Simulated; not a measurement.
## Single-point calculation of SnS$_{2}$

SnS$_{2}$ (P-3m1, 3 atoms in the cell), computed with DFT, LDA, all-electron LAPW, scalar-relativistic; levels at fixed fractional wave vectors of a strained or displaced cell, no spin polarisation.

The structure derives from an entry of the Crystallography Open Database. It belongs to a series of runs on one base structure; here: under 10 GPa. Figures and captions count atoms from 1; the log counts them from 0 in places.

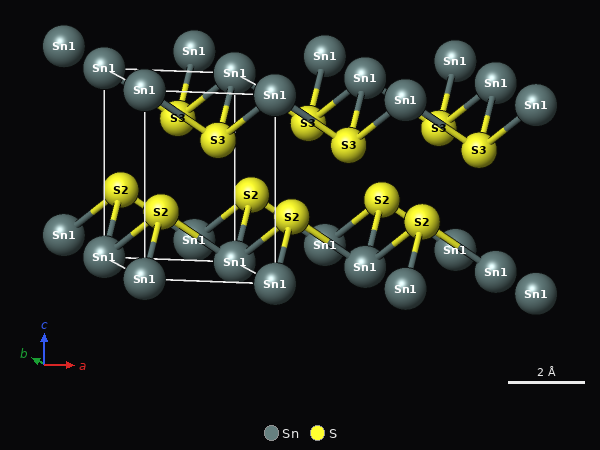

Fig. 1: The structure (ball-and-stick view of the cell of the calculation, repeated 3 × 2 × 1, seen slightly off an axis; atoms are numbered from 1 in the order of the input). Near neighbours in the crystal (not all of them lie inside the picture): Sn has 6 S at 2.52 Å; S has 3 Sn at 2.52 Å.

The input
```yaml
crystal:
  lattice:
    - [3.54929874593, 0.0, 0.0]
    - [-1.77464937297, 3.07378287959, 0.0]
    - [0.0, 0.0, 5.08781024608]
  atoms:
    - { symbol: Sn, position: [0.0, 0.0, 0.0] }
    - { symbol: S, position: [0.333333333333, 0.666666666667, 0.286674923197] }
    - { symbol: S, position: [0.666666666667, 0.333333333333, 0.713325076803] }
kpoints:
  mp_grid: { grid: [6, 6, 4] }
scf:
  occupations: { method: fixed }
  convergence: { dr2_threshold: 1.0e-10 }
hamiltonian:
  xc: lda
  pseudopotentials: { kind: all_electron, lapw: { basis_error: 0.0005 } }
output:
  forces: true
  stress: true
  eigenstates:
    kpoints:
      - [0.0, 0.0, 0.0]
      - [-0.44413208, 0.444132081, -0.322465687]
      - [1.0e-09, -0.444132081, -0.322465687]
      - [-0.44413208, -1.0e-09, 0.322465687]
      - [-0.666666667, 0.333333333, 0.0]
      - [0.0, 0.0, -0.5]
      - [-0.5, 0.0, 0.0]
      - [-0.5, 0.5, 0.0]
      - [0.0, -0.5, 0.0]
      - [-0.5, 0.0, -0.5]
      - [-0.5, 0.5, 0.5]
      - [0.0, -0.5, 0.5]
  eigenvalues: true
```

Launched with:
```bash
dft run input.yaml --threads 1 --pin off --max-ram 3072MiB --backend cpu --events-out ev --progress --plain --runs-dir out
```

Output
```
LAPW: plane waves up to 8.404 Å⁻¹, error target 5.0e-4 eV per atom; small_component_spin mean_spin; S in spheres of 1.099 Å, 14 of its electrons in bands, Dirac shells []; Sn in spheres of 1.417 Å, 22 of its electrons in bands, Dirac shells [] (how accurate: hamiltonian.pseudopotentials.lapw.basis_error, Limitations)
Engine: dft, aarch64-unknown-linux-gnu
Pseudopotentials: kind: all_electron
Pseudopotential: Sn, LAPW, valence charge 22, lapw/all_electron/scalar/gaussian/Sn, Koelling and Harmon's equation, gaussian nucleus
Pseudopotential: S, LAPW, valence charge 14, lapw/all_electron/scalar/gaussian/S, Koelling and Harmon's equation, gaussian nucleus
Functional definition: SPW92
  exchange = slater_x
  correlation = pw_c
davidson cushion auto → on  (no smearing: the cushion is to keep the highest requested band from converging to the state above it; pin scf.eigensolver.cushion to override)
Crystal: 3 atoms, lattice volume = 55.507 Å³
Basis set: ecut = 269.07154760423424 eV, 565 PW (Γ), exchange–correlation at level 2
Bands: 30, of which v1, the nominal top of the filled ones, is band 25 counted from 1 (24 counted from 0)
Symmetry: 12 space group operations
Space group: P-3m1 (ITA 164), of the structure as read, at distance tolerance 3.8e-5 Å
k-points: 24 of 144
Non-local potential: Sn, projectors of the file, none
Non-local potential: S, projectors of the file, none
Initial density: superposition of atomic densities (chi_scale 0.1, normalization cell, long waves kept (reshape's long-wave potential 0.06 eV rms))
Initial wavefunctions: plane waves of lowest kinetic energy (no species holds an atomic orbital)
Functional: x = slater, c = lda
iter 1 solved again at ethr=2.44e-3 eV; its pass at ethr=1.00e-1 eV (dr2=1.22e0 eV) is discarded
SCF iter   1: F=—  HF=-189606.843679 eV  |F-HF|=—  |Δ(HF+E_count)|=         —  Δρ=3.93e-2  dr2=1.22e0  ethr=2.44e-3  ⟨swp⟩=2.0  Hψ=4901  notcnv=0
preconditioner: auto → Resta (q_TF=auto, 2.681 Å⁻¹)  ε∞=3.4  [insulator: Δε(μ)=0.752 eV  Ē_g=16.508 eV  n_scr=22 (ndim 8)  ℏωp=25.4 eV  f_vac=0.005  ε∞_Penn≈3.4]
SCF iter   2: F=—  HF=-189606.393271 eV  |F-HF|=—  |Δ(HF+E_count)|=   4.50e-1  Δρ=1.69e-2  dr2=1.80e-1  ethr=2.44e-3  ⟨swp⟩=3.0  Hψ=2126  notcnv=0
SCF iter   3: F=—  HF=-189606.347158 eV  |F-HF|=—  |Δ(HF+E_count)|=   4.61e-2  Δρ=7.69e-3  dr2=3.75e-2  ethr=3.59e-4  ⟨swp⟩=2.1  Hψ=2066  notcnv=0
iter 4 solved again at ethr=2.73e-6 eV; its pass at ethr=7.49e-5 eV (dr2=1.36e-3 eV) is discarded
SCF iter   4: F=—  HF=-189606.340749 eV  |F-HF|=—  |Δ(HF+E_count)|=         —  Δρ=1.48e-3  dr2=1.35e-3  ethr=2.73e-6  ⟨swp⟩=2.7  Hψ=3674  notcnv=0  defer=1
the basis was enlarged: its passes take 212.1 KiB over the memory plan, 1 of 1 planned eigensolver slots
SCF iter   5: F=—  HF=-189606.340009 eV  |F-HF|=—  |Δ(HF+E_count)|=   7.40e-4  Δρ=3.63e-4  dr2=7.09e-5  ethr=2.69e-6  ⟨swp⟩=3.0  Hψ=2125  notcnv=0
SCF iter   6: F=—  HF=-189606.339985 eV  |F-HF|=—  |Δ(HF+E_count)|=   2.44e-5  Δρ=1.48e-4  dr2=1.15e-5  ethr=1.42e-7  ⟨swp⟩=3.0  Hψ=2104  notcnv=0
SCF iter   7: F=—  HF=-189606.339989 eV  |F-HF|=—  |Δ(HF+E_count)|=   4.48e-6  Δρ=2.62e-5  dr2=4.36e-7  ethr=2.30e-8  ⟨swp⟩=3.1  Hψ=2180  notcnv=0
SCF iter   8: F=—  HF=-189606.339990 eV  |F-HF|=—  |Δ(HF+E_count)|=   2.13e-7  Δρ=5.80e-6  dr2=2.37e-8  ethr=8.72e-10  ⟨swp⟩=3.0  Hψ=2225  notcnv=0
SCF iter   9: F=—  HF=-189606.339990 eV  |F-HF|=—  |Δ(HF+E_count)|=   1.34e-9  Δρ=1.41e-6  dr2=1.40e-9  ethr=4.74e-11  ⟨swp⟩=3.1  Hψ=2194  notcnv=0
SCF iter  10: F=-189606.339990 eV  HF=-189606.339990 eV  |F-HF|=5.82e-11  |Δ(HF+E_count)|=   1.14e-9  Δρ=3.64e-7  dr2=8.51e-11  ethr=4.05e-12 (applied; sched 2.80e-12)  ⟨swp⟩=3.0  Hψ=2225  notcnv=0
SCF 1 converged in 10 iterations: F = -189606.339990 eV  dr2 = 8.51e-11
```

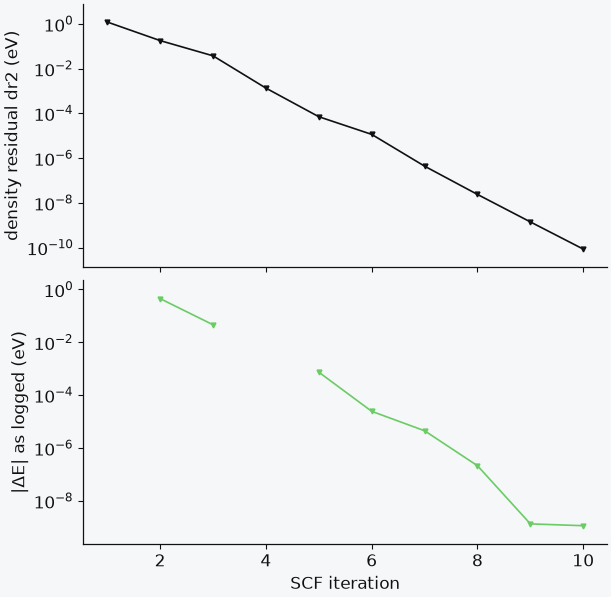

Fig. 2: Convergence of the self-consistent field: density residual dr2 and size of the energy change against the SCF iteration. The residual falls at every step.

```
NSCF: frozen V_eff on 12 k-points
SCF converged after 10 iterations
Free energy (F): -189606.339990 eV
Harris-Foulkes:  -189606.339990 eV  (|F-HF|=5.82e-11)
Internal energy: -189606.339990 eV  (E = F + TS)
E sigma→0 (E₀):  -189606.339990 eV
Fermi energy:    12.170865 eV
--- Per-component energies (eV) ---
  E_band       = -3094.821995
  E_kinetic    = 198331.699099
  E_xc         = -5684.232084
  E_electrostatic = -382253.807005  (all electrons and nuclei)
  E_smearing   = -0.000000  (= −TS)
  E_closure    = 0.000000  (closes the sum)
  E_atoms      = -189591.549317  (free atoms, spherical and without spin; not in F)
  Σ components = -189606.339990   (vs F -189606.339990, Δ=0.00e0)
  Basis errors (estimates in eV, not in F): energy 2.1e-4 per atom: plane waves 1.9e-4 (1.1e-4 summed), levels above the bands 0.0e0, relativity 2.9e-9, radial functions 1.9e-5, core shells 3.1e-8; eigenvalues (radial functions only) 6.1e-7; not estimated: angular momenta, meshes, grids; target (lapw.basis_error) 5.0e-4; muffin-tin radii S 1.099 Å, Sn 1.417 Å
--- Forces (eV/Å), atoms counted from 1 ---
  atom   1  Sn     0.00000000    -0.00000000     0.00000000
  atom   2  S      0.00000000    -0.00000000    -0.00123875
  atom   3  S     -0.00000000     0.00000000     0.00123875
  max |Σ_I F_I| component: 1.16e-18 eV/Å
--- Stress (GPa, compression-positive) ---
        9.995973       0.000000       0.000000
        0.000000       9.995973       0.000000
        0.000000       0.000000       9.979312
  P = ⅓ Tr σ = 9.9904 GPa (99.904 kbar)
--- Band table (eV; the first three rows and the last of 24) ---
  k-point 0: bands = ["-192.2197", "-192.2197", "-137.9226", "-137.9226", "-137.9226", "-137.9226", "-137.8963", "-137.8963", "-117.0462", "-72.9843", "-72.9843", "-72.9744", "-9.5677", "-9.5677", "-9.5073", "-9.4669", "-9.4669", "-3.4405", "-0.3343", "4.5283", "10.6015", "10.6015", "10.6958", "10.6958", "12.1709", "13.5509", "14.8065", "17.0576", "17.0576", "20.6878"]
  k-point 1: bands = ["-192.2197", "-192.2197", "-137.9226", "-137.9226", "-137.9226", "-137.9226", "-137.8963", "-137.8963", "-117.0462", "-72.9843", "-72.9843", "-72.9744", "-9.5677", "-9.5677", "-9.5063", "-9.4671", "-9.4671", "-3.1812", "-1.0234", "5.6322", "10.3687", "10.3687", "10.5363", "11.0484", "11.0484", "14.5075", "15.1039", "16.5460", "16.5460", "19.6903"]
  k-point 2: bands = ["-192.2197", "-192.2197", "-137.9226", "-137.9226", "-137.9226", "-137.9226", "-137.8963", "-137.8963", "-117.0462", "-72.9843", "-72.9843", "-72.9744", "-9.5677", "-9.5677", "-9.5053", "-9.4673", "-9.4673", "-2.7017", "-1.8378", "7.4298", "8.5740", "10.2793", "10.2793", "11.2693", "11.2693", "15.0982", "15.3942", "16.1132", "16.1132", "18.7615"]
  k-point 23: bands = ["-192.2197", "-192.2197", "-137.9226", "-137.9226", "-137.9226", "-137.9226", "-137.8963", "-137.8963", "-117.0461", "-72.9850", "-72.9850", "-72.9743", "-9.6050", "-9.6050", "-9.4672", "-9.4672", "-9.4326", "-0.2206", "-0.2206", "3.8927", "6.1513", "6.1513", "6.6914", "11.7144", "11.7144", "15.2965", "16.4738", "16.4738", "18.0130", "19.8856"]
```

Key numbers

| quantity | value |
| --- | --- |
| outcome | converged |
| space group (tolerance 0.01 Å) | P-3m1 (164) |
| electrons in bands (core shells apart) | 50 |
| free energy | −189606.3400 eV |
| Fermi energy | 12.171 eV |
| gap on the k-point mesh | 0.24 eV |
| pressure | 9.99 GPa |
| largest force (length of the vector) | 0.001 eV/Å |
| hardware | 1 thread of Arm Neoverse V2, 24 GiB of memory available, shared host |
| wall time | 12 s |
| peak memory | 0.33 GiB |

The cell is under a pressure of 10.0 GPa at this level, so it is not at its equilibrium volume.
